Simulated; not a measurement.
# B2F4H2O2: one molecule under many settings

How do the results and run time of B2F4H2O2 respond when the settings are drawn wide?

Method: the settings change from run to run; program: unnamed code, Gaussian basis.

## Step 1: The geometry

The structure was relaxed beforehand with PBE0-D4 in a triple-zeta def2 set.

SMILES `F[B-]1(F)[OH+][B-](F)(F)[OH+]1`, 10 atoms, charge 0, spin multiplicity 1.

Atoms are counted from 1 here; the program's logs count them from 0.

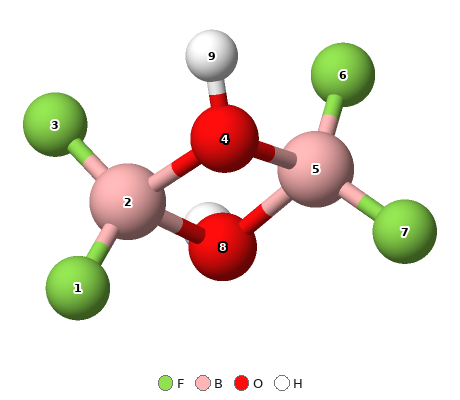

The geometry (fluorine green, boron pink, oxygen red, hydrogen white); atoms are numbered from 1 in the order of the file.

## Step 2: PBE-QIDH/def2-SVP

Set apart from the defaults: the search for lower states set to full.

Input file in.yaml:

```yaml
crystal:
  periodic: [false, false, false]
  atoms:
    - {symbol: F, position_ang: [0.141917, -2.247160, -0.171955]}
    - {symbol: B, position_ang: [-0.328130, -1.046925, 0.167844]}
    - {symbol: F, position_ang: [-1.475536, -1.018822, 0.881830]}
    - {symbol: O, position_ang: [0.759150, -0.148849, 0.806136]}
    - {symbol: B, position_ang: [0.547559, 0.915108, -0.298109]}
    - {symbol: F, position_ang: [-0.135205, 1.984249, 0.168662]}
    - {symbol: F, position_ang: [1.664369, 1.163981, -0.982047]}
    - {symbol: O, position_ang: [-0.385326, -0.075527, -1.035989]}
    - {symbol: H, position_ang: [0.557482, 0.153104, 1.698541]}
    - {symbol: H, position_ang: [-1.263182, 0.269740, -1.231914]}
basis:
  gaussian: {orbitals: def2-SVP}
hamiltonian: {xc: {name: PBE-QIDH}}
scf: {lower_state_search: full}
output: {forces: true}
```

The run is started by

```bash
dft run in.yaml --threads 4 --pin off --events-out ev --progress --plain --max-ram 11315MiB
```

The program printed:

```text
Functional definition: PBE-QIDH
  name "PBE-QIDH"
  cite "Brémond, Sancho-García, Pérez-Jiménez & Adamo, J. Chem. Phys. 141, 031101 (2014) doi:10.1063/1.4890314"
  cite "Perdew, Burke & Ernzerhof, Phys. Rev. Lett. 77, 3865 (1996) doi:10.1103/PhysRevLett.77.3865"
  parameter a = 3^(-1/3)
  parameter c = 1/3
  exchange = (1 - a)*pbe_x + a*exact_x
  correlation = (1 - c)*pbe_c + c*(mp2_os + mp2_ss)
1150 factors; integrals over basis functions are off by at most 1.3e-3 eV
mean field evaluation 1: about -16304.2055 eV, gradient 5.3e1 eV
mean field evaluation 2: about -16304.3059 eV, gradient 5.3e1 eV
mean field evaluation 4: about -16309.0241 eV, gradient 2.2e0 eV
mean field evaluation 8: about -16309.0458 eV, gradient 2.4e-1 eV
mean field evaluation 16: about -16309.0459 eV, gradient 2.1e-5 eV
mean field -16309.04593384 eV, -599.3463834002 hartree, gradient 4.7e-6 eV, S^2 0.000000; 0 other end points of the search recorded, 0 dependent functions left out
8 core orbitals not correlated: weight in the atoms' cores, before any rotation towards them, 1.000 or more for the frozen orbitals, at most 0.000 for the correlated occupied ones
reference -16309.04594306 eV, -599.3463837393 hartree; 24, 24 occupied and 90, 90 virtual orbitals, 1150 factors
second order -38.88547163 eV of doubles, -0.00000000 eV of singles
the calculation of the forces begins
Total energy: -16322.00776694 eV, -599.8227219808 hartree
Atom 0 at     0.141917    -2.247160    -0.171955 Å, force    -0.065282     0.149966     0.046485 eV/Å
Atom 1 at    -0.328130    -1.046925     0.167844 Å, force     0.021976    -0.047759    -0.015207 eV/Å
Atom 2 at    -1.475536    -1.018822     0.881830 Å, force     0.242807     0.075958    -0.147900 eV/Å
Atom 3 at     0.759150    -0.148849     0.806136 Å, force    -0.262707     0.090831    -0.111174 eV/Å
Atom 4 at     0.547559     0.915108    -0.298109 Å, force     0.046452     0.006903    -0.028172 eV/Å
Atom 5 at    -0.135205     1.984249     0.168662 Å, force     0.086755    -0.273554    -0.064940 eV/Å
Atom 6 at     1.664369     1.163981    -0.982047 Å, force    -0.143379    -0.024909     0.088001 eV/Å
Atom 7 at    -0.385326    -0.075527    -1.035989 Å, force    -0.013853     0.074937     0.289405 eV/Å
Atom 8 at     0.557482     0.153104     1.698541 Å, force     0.016808    -0.024509    -0.071463 eV/Å
Atom 9 at    -1.263182     0.269740    -1.231914 Å, force     0.070422    -0.027862     0.014963 eV/Å
Dipole moment:    -0.335829     0.201337     0.216638 e Å
```

Wall time 5.5 s (4 threads of Arm Neoverse V1, shared host); peak memory 0.33 GiB.

Largest force 0.299 eV/Å, dipole 2.15 D.

## Step 3: B2PLYP/6-31++G**

Set apart from the defaults: charge -1, multiplicity 2, atoms shaken by 0.08 Å, high accuracy, the search for lower states set to full.

Input file in.yaml:

```yaml
crystal:
  periodic: [false, false, false]
  atoms:
    - {symbol: F, position_ang: [0.202529, -2.245623, -0.176745]}
    - {symbol: B, position_ang: [-0.377554, -0.896651, 0.217297]}
    - {symbol: F, position_ang: [-1.485614, -0.898161, 0.917719]}
    - {symbol: O, position_ang: [0.866334, -0.219025, 0.771287]}
    - {symbol: B, position_ang: [0.554694, 0.834054, -0.197172]}
    - {symbol: F, position_ang: [-0.032335, 2.010441, 0.190436]}
    - {symbol: F, position_ang: [1.645333, 1.211303, -1.123699]}
    - {symbol: O, position_ang: [-0.177863, -0.074449, -0.961839]}
    - {symbol: H, position_ang: [0.587922, 0.237624, 1.522686]}
    - {symbol: H, position_ang: [-1.260386, 0.167201, -1.370560]}
basis:
  gaussian: {orbitals: "6-31++G**"}
total_charge: -1
magnetization: {spin_polarized: true, initial_magnetization: 1}
hamiltonian: {xc: {name: B2PLYP}}
accuracy: high
scf: {lower_state_search: full}
output: {forces: true}
```

Launched as before.

The program printed:

```text
Functional definition: B2PLYP
  name "B2PLYP"
  cite "Grimme, J. Chem. Phys. 124, 034108 (2006) doi:10.1063/1.2148954"
  cite "Becke, Phys. Rev. A 38, 3098 (1988) doi:10.1103/PhysRevA.38.3098"
  cite "Lee, Yang & Parr, Phys. Rev. B 37, 785 (1988) doi:10.1103/PhysRevB.37.785"
  parameter a = 0.53
  parameter c = 0.27
  exchange = (1 - a)*b88_x + a*exact_x
  correlation = (1 - c)*lyp_c + c*(mp2_os + mp2_ss)
3390 factors; integrals over basis functions are off by at most 3.2e-9 eV
mean field evaluation 1: about -16326.6953 eV, gradient 3.4e1 eV
mean field evaluation 2: about -16326.7408 eV, gradient 3.4e1 eV
mean field evaluation 4: about -16330.6589 eV, gradient 2.7e0 eV
mean field evaluation 8: about -16330.6955 eV, gradient 3.0e-1 eV
mean field evaluation 16: about -16330.6972 eV, gradient 2.4e-3 eV
mean field evaluation 32: about -16330.6972 eV, gradient 9.8e-8 eV
mean field evaluation 64: about -16330.6972 eV, gradient 4.7e-5 eV
mean field evaluation 96: about -16330.6972 eV, gradient 1.8e-4 eV
mean field -16330.69715608 eV, -600.1420511418 hartree, gradient 9.8e-8 eV, S^2 0.750796; 4 other end points of the search recorded, 0 dependent functions left out
8 core orbitals not correlated: weight in the atoms' cores, before any rotation towards them, 1.000 or more for the frozen orbitals, at most 0.000 for the correlated occupied ones
reference -16330.69718045 eV, -600.1420520374 hartree; 25, 24 occupied and 131, 132 virtual orbitals, 3390 factors
second order -41.72763504 eV of doubles, -0.00000000 eV of singles
the calculation of the forces begins
Total energy: -16341.96364191 eV, -600.5560868594 hartree
Atom 0 at     0.202529    -2.245623    -0.176745 Å, force    -1.626433     1.512938     1.212728 eV/Å
Atom 1 at    -0.377554    -0.896651     0.217297 Å, force     3.114655    -4.709288    -3.261813 eV/Å
Atom 2 at    -1.485614    -0.898161     0.917719 Å, force    -0.958112     0.078488     1.068100 eV/Å
Atom 3 at     0.866334    -0.219025     0.771287 Å, force     1.173698     0.086219     1.327870 eV/Å
Atom 4 at     0.554694     0.834054    -0.197172 Å, force     3.179919     3.157398    -5.039279 eV/Å
Atom 5 at    -0.032335     2.010441     0.190436 Å, force    -0.160277    -0.311158     1.274946 eV/Å
Atom 6 at     1.645333     1.211303    -1.123699 Å, force    -0.189802    -0.179954     1.800584 eV/Å
Atom 7 at    -0.177863    -0.074449    -0.961839 Å, force    -4.854862    -0.916726    -1.857515 eV/Å
Atom 8 at     0.587922     0.237624     1.522686 Å, force    -0.233044     1.031686     3.778050 eV/Å
Atom 9 at    -1.260386     0.167201    -1.370560 Å, force     0.554257     0.250396    -0.303670 eV/Å
Dipole moment:     0.683221     0.014223     1.246180 e Å
```

Run time: 85 s. Hardware: 4 threads of Arm Neoverse V1, shared host; peak memory 1.4 GiB.

Largest force 6.744 eV/Å, ⟨S²⟩ 0.751.

## Step 4: BHLYP/def2-SVP

Options: multiplicity 3.

Input file in.yaml:

```yaml
crystal:
  periodic: [false, false, false]
  atoms:
    - {symbol: F, position_ang: [0.141917, -2.247160, -0.171955]}
    - {symbol: B, position_ang: [-0.328130, -1.046925, 0.167844]}
    - {symbol: F, position_ang: [-1.475536, -1.018822, 0.881830]}
    - {symbol: O, position_ang: [0.759150, -0.148849, 0.806136]}
    - {symbol: B, position_ang: [0.547559, 0.915108, -0.298109]}
    - {symbol: F, position_ang: [-0.135205, 1.984249, 0.168662]}
    - {symbol: F, position_ang: [1.664369, 1.163981, -0.982047]}
    - {symbol: O, position_ang: [-0.385326, -0.075527, -1.035989]}
    - {symbol: H, position_ang: [0.557482, 0.153104, 1.698541]}
    - {symbol: H, position_ang: [-1.263182, 0.269740, -1.231914]}
basis:
  gaussian: {orbitals: def2-SVP}
magnetization: {spin_polarized: true, initial_magnetization: 2}
hamiltonian: {xc: {name: BHLYP}}
output: {forces: true}
```

Launched as before.

The program printed:

```text
Functional definition: BHLYP
  name "BHLYP"
  cite "Becke, J. Chem. Phys. 98, 1372 (1993) doi:10.1063/1.464304"
  cite "Becke, Phys. Rev. A 38, 3098 (1988) doi:10.1103/PhysRevA.38.3098"
  cite "Lee, Yang & Parr, Phys. Rev. B 37, 785 (1988) doi:10.1103/PhysRevB.37.785"
  parameter a = 0.5
  exchange = (1 - a)*b88_x + a*exact_x
  correlation = lyp_c
1150 factors; integrals over basis functions are off by at most 1.3e-3 eV
mean field evaluation 1: about -16322.6702 eV, gradient 3.6e1 eV
mean field evaluation 2: about -16323.1807 eV, gradient 3.7e1 eV
mean field evaluation 4: about -16327.0594 eV, gradient 1.7e0 eV
mean field evaluation 8: about -16327.1980 eV, gradient 4.4e-1 eV
mean field evaluation 16: about -16327.2015 eV, gradient 1.2e-2 eV
mean field -16327.53167673 eV, -600.0257219212 hartree, gradient 3.6e-5 eV, S^2 2.005532; 2 other end points of the search recorded, 0 dependent functions left out
the calculation of the forces begins
reference -16327.53182798 eV, -600.0257274795 hartree; 33, 31 occupied and 89, 91 virtual orbitals, 1150 factors
Total energy: -16327.53182798 eV, -600.0257274795 hartree
Atom 0 at     0.141917    -2.247160    -0.171955 Å, force    -0.191020     0.699406     0.071443 eV/Å
Atom 1 at    -0.328130    -1.046925     0.167844 Å, force    -0.110456    -3.353781     2.022196 eV/Å
Atom 2 at    -1.475536    -1.018822     0.881830 Å, force     1.294077     0.376980    -0.860921 eV/Å
Atom 3 at     0.759150    -0.148849     0.806136 Å, force    -1.119334     0.134052    -1.539048 eV/Å
Atom 4 at     0.547559     0.915108    -0.298109 Å, force     2.650348     2.831796     0.553236 eV/Å
Atom 5 at    -0.135205     1.984249     0.168662 Å, force     0.470067    -1.469098    -0.422555 eV/Å
Atom 6 at     1.664369     1.163981    -0.982047 Å, force    -0.615608    -0.251821     0.297332 eV/Å
Atom 7 at    -0.385326    -0.075527    -1.035989 Å, force     7.259981    -2.559492     2.866303 eV/Å
Atom 8 at     0.557482     0.153104     1.698541 Å, force    -0.192802     0.211305     0.527547 eV/Å
Atom 9 at    -1.263182     0.269740    -1.231914 Å, force    -9.445254     3.380653    -3.515533 eV/Å
Dipole moment:     0.477868    -0.078158     0.568962 e Å
```

Run time: 4.9 s. Hardware: 4 threads of Arm Neoverse V1, shared host; peak memory 0.39 GiB.

Largest force 10.630 eV/Å, dipole 3.59 D, ⟨S²⟩ 2.006.

## Step 5: B3LYP5/cc-pVTZ

Options: density fitting with cc-pVTZ-jkfit, a grid of angular degree 23.

Edit in.yaml of step 4 so:

```diff
@@ -14,5 +14,4 @@
 basis:
-  gaussian: {orbitals: def2-SVP}
-magnetization: {spin_polarized: true, initial_magnetization: 2}
-hamiltonian: {xc: {name: BHLYP}}
+  gaussian: {orbitals: cc-pVTZ, fitting: {mean_field: cc-pVTZ-jkfit}, final_grid: {core_spheres: 8, valence_spheres: 7, degree: 23}}
+hamiltonian: {xc: {name: B3LYP5}}
 output: {forces: true}
```

Same command.

The program printed:

```text
Functional definition: B3LYP5
  name "B3LYP5"
  cite "Stephens, Devlin, Chabalowski & Frisch, J. Phys. Chem. 98, 11623 (1994) doi:10.1021/j100096a001"
  cite "Becke, Phys. Rev. A 38, 3098 (1988) doi:10.1103/PhysRevA.38.3098"
  cite "Lee, Yang & Parr, Phys. Rev. B 37, 785 (1988) doi:10.1103/PhysRevB.37.785"
  cite "Vosko, Wilk & Nusair, Can. J. Phys. 58, 1200 (1980) doi:10.1139/p80-159"
  parameter a0 = 0.2
  parameter ax = 0.72
  parameter ac = 0.81
  exchange = (1 - a0 - ax)*slater_x + ax*b88_x + a0*exact_x
  correlation = (1 - ac)*vwn5_c + ac*lyp_c
692 factors; integrals over basis functions are off by at most 8.3e-1 eV
mean field evaluation 1: about -16347.7359 eV, gradient 8.1e1 eV
mean field evaluation 2: about -16339.8738 eV, gradient 1.1e2 eV
mean field evaluation 4: about -16356.5044 eV, gradient 2.8e0 eV
mean field evaluation 8: about -16356.5107 eV, gradient 2.6e-2 eV
mean field -16356.51070141 eV, -601.0906814357 hartree, gradient 7.0e-5 eV, S^2 0.000000; 0 other end points of the search recorded, 0 dependent functions left out
the calculation of the forces begins
reference -16356.51091293 eV, -601.0906892090 hartree; 32, 32 occupied and 236, 236 virtual orbitals, 692 factors
Total energy: -16356.51091293 eV, -601.0906892090 hartree
Atom 0 at     0.141917    -2.247160    -0.171955 Å, force     0.060032    -0.202040    -0.045377 eV/Å
Atom 1 at    -0.328130    -1.046925     0.167844 Å, force    -0.046345    -0.167515     0.022458 eV/Å
Atom 2 at    -1.475536    -1.018822     0.881830 Å, force    -0.161542    -0.008831     0.099945 eV/Å
Atom 3 at     0.759150    -0.148849     0.806136 Å, force     0.110100    -0.007899     0.173743 eV/Å
Atom 4 at     0.547559     0.915108    -0.298109 Å, force     0.091300     0.140723    -0.050737 eV/Å
Atom 5 at    -0.135205     1.984249     0.168662 Å, force    -0.087171     0.157930     0.060304 eV/Å
Atom 6 at     1.664369     1.163981    -0.982047 Å, force     0.176914     0.059946    -0.107607 eV/Å
Atom 7 at    -0.385326    -0.075527    -1.035989 Å, force    -0.107111     0.006072    -0.175841 eV/Å
Atom 8 at     0.557482     0.153104     1.698541 Å, force     0.025261     0.007989     0.081268 eV/Å
Atom 9 at    -1.263182     0.269740    -1.231914 Å, force    -0.061438     0.013625    -0.058154 eV/Å
Dipole moment:    -0.305683     0.183264     0.197191 e Å
```

It took 2.4 s on 4 threads of Arm Neoverse V1, shared host; peak memory 0.48 GiB.

Largest force 0.216 eV/Å, dipole 1.96 D.

## Step 6: B97/def2-mTZVPP

Options: density fitting with cc-pVTZ-jkfit.

Edit in.yaml of step 5 so:

```diff
@@ -14,4 +14,4 @@
 basis:
-  gaussian: {orbitals: cc-pVTZ, fitting: {mean_field: cc-pVTZ-jkfit}, final_grid: {core_spheres: 8, valence_spheres: 7, degree: 23}}
-hamiltonian: {xc: {name: B3LYP5}}
+  gaussian: {orbitals: def2-mTZVPP, fitting: {mean_field: cc-pVTZ-jkfit}}
+hamiltonian: {xc: {name: B97}}
 output: {forces: true}
```

The command is unchanged.

The program printed:

```text
Functional definition: B97
  name "B97"
  cite "Becke, J. Chem. Phys. 107, 8554 (1997) doi:10.1063/1.475007"
  parameter cx = 0.1943
  parameter cx0 = 0.8094
  parameter cx1 = 0.5073
  parameter cx2 = 0.7481
  parameter css0 = 0.1737
  parameter css1 = 2.3487
  parameter css2 = -2.4868
  parameter cos0 = 0.9454
  parameter cos1 = 0.7471
  parameter cos2 = -4.5961
  exchange = spin_sum(e_x_unif_s*poly(b97_u_x, cx0, cx1, cx2)) + cx*exact_x
  correlation = spin_sum(e_c_pw_same_spin*poly(b97_u_same, css0, css1, css2))
      + integral(e_c_pw_opposite_spin*poly(b97_u_opposite, cos0, cos1, cos2))
692 factors; integrals over basis functions are off by at most 2.1e-1 eV
mean field evaluation 1: about -16349.5901 eV, gradient 7.8e1 eV
mean field evaluation 2: about -16342.9233 eV, gradient 1.0e2 eV
mean field evaluation 4: about -16357.8677 eV, gradient 2.3e0 eV
mean field evaluation 8: about -16357.8732 eV, gradient 2.2e-2 eV
mean field -16357.87323744 eV, -601.1407537112 hartree, gradient 4.5e-5 eV, S^2 0.000000; 0 other end points of the search recorded, 0 dependent functions left out
the calculation of the forces begins
reference -16357.87326494 eV, -601.1407547218 hartree; 32, 32 occupied and 160, 160 virtual orbitals, 692 factors
Total energy: -16357.87326494 eV, -601.1407547218 hartree
Atom 0 at     0.141917    -2.247160    -0.171955 Å, force     0.113864    -0.299526    -0.082702 eV/Å
Atom 1 at    -0.328130    -1.046925     0.167844 Å, force    -0.040073    -0.058137     0.022919 eV/Å
Atom 2 at    -1.475536    -1.018822     0.881830 Å, force    -0.274341    -0.012006     0.169899 eV/Å
Atom 3 at     0.759150    -0.148849     0.806136 Å, force     0.225105    -0.077885     0.095172 eV/Å
Atom 4 at     0.547559     0.915108    -0.298109 Å, force     0.017902     0.071593    -0.007882 eV/Å
Atom 5 at    -0.135205     1.984249     0.168662 Å, force    -0.150111     0.266466     0.103729 eV/Å
Atom 6 at     1.664369     1.163981    -0.982047 Å, force     0.276669     0.065352    -0.169369 eV/Å
Atom 7 at    -0.385326    -0.075527    -1.035989 Å, force     0.011772    -0.064166    -0.248171 eV/Å
Atom 8 at     0.557482     0.153104     1.698541 Å, force    -0.035430     0.050592     0.146604 eV/Å
Atom 9 at    -1.263182     0.269740    -1.231914 Å, force    -0.145355     0.057719    -0.030199 eV/Å
Dipole moment:    -0.299436     0.179519     0.193162 e Å
```

Wall time 5.5 s (4 threads of Arm Neoverse V1, shared host); peak memory 0.4 GiB.

Largest force 0.331 eV/Å, dipole 1.92 D.

## Step 7: PBE-QIDH/def2-TZVP

Options: multiplicity 3, density fitting with cc-pVTZ-jkfit.

Edit in.yaml of step 6 so:

```diff
@@ -14,4 +14,4 @@
 basis:
-  gaussian: {orbitals: def2-mTZVPP, fitting: {mean_field: cc-pVTZ-jkfit}}
-hamiltonian: {xc: {name: B97}}
-output: {forces: true}
+  gaussian: {orbitals: def2-TZVP, fitting: {mean_field: cc-pVTZ-jkfit}}
+magnetization: {spin_polarized: true, initial_magnetization: 2}
+hamiltonian: {xc: {name: PBE-QIDH}}
```

Launched as before.

The program printed:

```text
Functional definition: PBE-QIDH
  name "PBE-QIDH"
  cite "Brémond, Sancho-García, Pérez-Jiménez & Adamo, J. Chem. Phys. 141, 031101 (2014) doi:10.1063/1.4890314"
  cite "Perdew, Burke & Ernzerhof, Phys. Rev. Lett. 77, 3865 (1996) doi:10.1103/PhysRevLett.77.3865"
  parameter a = 3^(-1/3)
  parameter c = 1/3
  exchange = (1 - a)*pbe_x + a*exact_x
  correlation = (1 - c)*pbe_c + c*(mp2_os + mp2_ss)
692 factors; integrals over basis functions are off by at most 8.3e-1 eV
mean field evaluation 1: about -16313.6405 eV, gradient 3.7e1 eV
mean field evaluation 2: about -16313.6379 eV, gradient 3.7e1 eV
mean field evaluation 4: about -16318.2123 eV, gradient 3.9e0 eV
mean field evaluation 8: about -16318.3633 eV, gradient 2.2e-1 eV
mean field evaluation 16: about -16318.3644 eV, gradient 9.5e-2 eV
mean field -16319.11119480 eV, -599.7162749180 hartree, gradient 5.5e-6 eV, S^2 2.006399; 2 other end points of the search recorded, 0 dependent functions left out
8 core orbitals not correlated: weight in the atoms' cores, before any rotation towards them, 1.000 or more for the frozen orbitals, at most 0.000 for the correlated occupied ones
reference -16319.11121042 eV, -599.7162754919 hartree; 25, 23 occupied and 227, 229 virtual orbitals, 692 factors
second order -49.42309922 eV of doubles, -0.00000000 eV of singles
Total energy: -16335.58557682 eV, -600.3216972906 hartree
```

Wall time 17 s (4 threads of Arm Neoverse V1, shared host); peak memory 0.67 GiB.

⟨S²⟩ 2.006.

## Step 8: revPBE0/cc-pVTZ-DK

Set apart from the defaults: atoms shaken by 0.08 Å, D4 dispersion.

Input file in.yaml:

```yaml
crystal:
  periodic: [false, false, false]
  atoms:
    - {symbol: F, position_ang: [0.090929, -2.153615, -0.009436]}
    - {symbol: B, position_ang: [-0.309368, -1.092741, -0.010340]}
    - {symbol: F, position_ang: [-1.424823, -1.056258, 1.079025]}
    - {symbol: O, position_ang: [0.708428, -0.109820, 0.833294]}
    - {symbol: B, position_ang: [0.585573, 0.985629, -0.265619]}
    - {symbol: F, position_ang: [-0.300767, 2.000984, 0.219263]}
    - {symbol: F, position_ang: [1.731681, 1.050165, -0.947290]}
    - {symbol: O, position_ang: [-0.435117, -0.198945, -1.124271]}
    - {symbol: H, position_ang: [0.609177, 0.146223, 1.637290]}
    - {symbol: H, position_ang: [-1.145637, 0.295292, -1.299174]}
basis:
  gaussian: {orbitals: cc-pVTZ-DK}
hamiltonian: {xc: {name: revPBE0}, dispersion: d4}
```

Launched as before.

The program printed:

```text
Functional definition: revPBE0
  name "revPBE0"
  cite "Zhang & Yang, Phys. Rev. Lett. 80, 890 (1998) doi:10.1103/PhysRevLett.80.890"
  cite "Adamo & Barone, J. Chem. Phys. 110, 6158 (1999) doi:10.1063/1.478522"
  cite "Perdew, Burke & Ernzerhof, Phys. Rev. Lett. 77, 3865 (1996) doi:10.1103/PhysRevLett.77.3865"
  parameter a = 0.25
  parameter kappa = 1.245
  parameter beta = 0.06672455060314922
  exchange = (1 - a)*pbe_x(kappa = kappa, mu = beta*pi^2/3) + a*exact_x
  correlation = pbe_c(beta = beta)
1464 factors; their error is unknown
mean field evaluation 1: about -16355.9482 eV, gradient 7.8e1 eV
mean field evaluation 2: about -16350.9193 eV, gradient 9.8e1 eV
mean field evaluation 4: about -16363.9576 eV, gradient 2.9e0 eV
mean field evaluation 8: about -16363.9669 eV, gradient 5.7e-2 eV
mean field evaluation 16: about -16363.9601 eV, gradient 1.3e-4 eV
mean field -16363.96009528 eV, -601.3644416110 hartree, gradient 3.1e-5 eV, S^2 0.000000; 0 other end points of the search recorded, 0 dependent functions left out
reference -16363.96013211 eV, -601.3644429646 hartree; 32, 32 occupied and 236, 236 virtual orbitals, 1464 factors
Total energy: -16364.44204576 eV, -601.3821529643 hartree
Relativity: scalar
```

Wall time 3.4 s (4 threads of Arm Neoverse V1, shared host); peak memory 0.59 GiB.

[end of part 1 of 2]
